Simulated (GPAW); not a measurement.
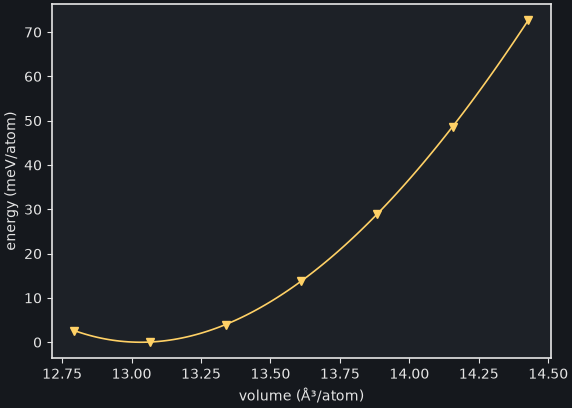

Plotted: energy against volume for Ti₂GaC, space group P6_3/mmc (No. 194).

Structure:
```xyz
8
Lattice="3.0705 0.0000 0.0000 -1.5352 2.6591 0.0000 0.0000 0.0000 13.3367" Properties=species:S:1:pos:R:3 pbc="T T T"
Ga    1.5352    0.8864    3.3342
Ga    0.0000    1.7727   10.0025
Ti    0.0000    1.7727    5.5220
Ti    1.5352    0.8864   12.1903
Ti    1.5352    0.8864    7.8148
Ti    0.0000    1.7727    1.1464
C     0.0000    0.0000    0.0000
C     0.0000    0.0000    6.6684
```

How it was computed, with GPAW 26.7.0: PAW DFT in plane waves, on a grid or in atomic orbitals, no spin polarisation; energies at scaled volumes of the given cell, shape and fractions fixed, counted from the fit's minimum, third-order Birch-Murnaghan fit. Level: LDA.

k mesh 7×7×2; occupations Fermi–Dirac; smearing width 0.05 eV; potentials GPAW PAW data sets (gpaw data 1.2.1); wave cutoff 800 eV; program settings basis pw.

This calculation gives: equilibrium volume 13.03 Å³/atom and bulk modulus 186 GPa.

Now Ti is replaced by Nb on all its sites, which gives Nb₂GaC in the same structure. The second calculation uses k mesh 6×6×2. What happens?

The equilibrium volume rises from 13.03 to 13.80 Å³/atom (+5.9 %) and the bulk modulus rises from 186 to 233 GPa (+25 %).

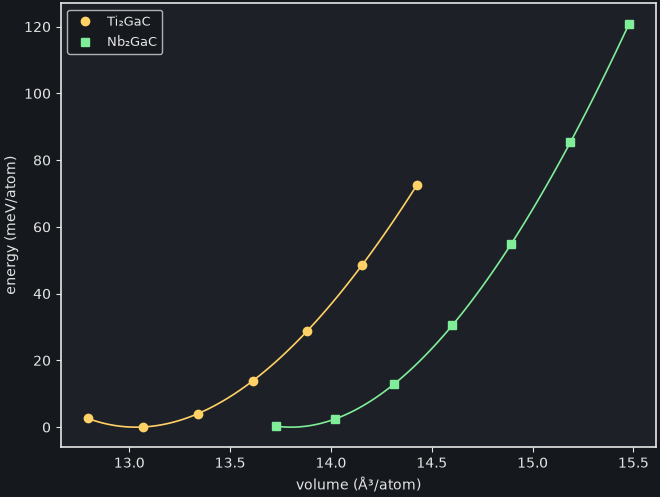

The two results together.

For both, limits of the calculation: shape and atomic fractions are frozen while scaling, which makes layered, chain and framework solids too stiff.

V0 and the bulk modulus come from third-order Birch–Murnaghan fits.

Two timed runs behind this (LDA equation of state; inputs of 8 atoms) took 15 min of wall time each, on one thread of Arm Neoverse V1 or Arm Neoverse V2. The hosts were shared with other jobs.
